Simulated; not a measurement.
# Relaxation around a K vacancy in KS

A K vacancy in KS, a crystal with space group P6̄2m: charge state +1, in a supercell of 23 atoms. The atoms were relaxed with PBEsol.

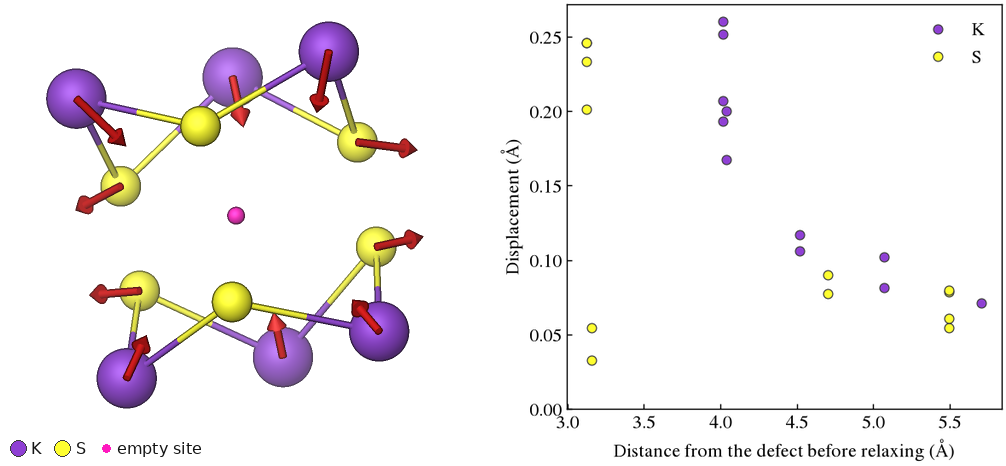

Left: the surroundings of the defect before relaxing, with arrows 6 times as long as the displacements. Right: how far each atom moves.

The nearest neighbours of the empty site are six S. Their distance from it grows from 3.14 to 3.27 Å on average. The largest displacement is 0.26 Å; beyond 4.2 Å, half the shortest distance between a defect and its periodic image, no atom moves by more than 0.12 Å.

Measured cost: 44 s on 2 threads of Arm Neoverse V2, shared host (relaxation of atoms, PBEsol, K11S12, 23 atoms, charge +1, k-mesh 1×1×1, cutoff 420 eV).
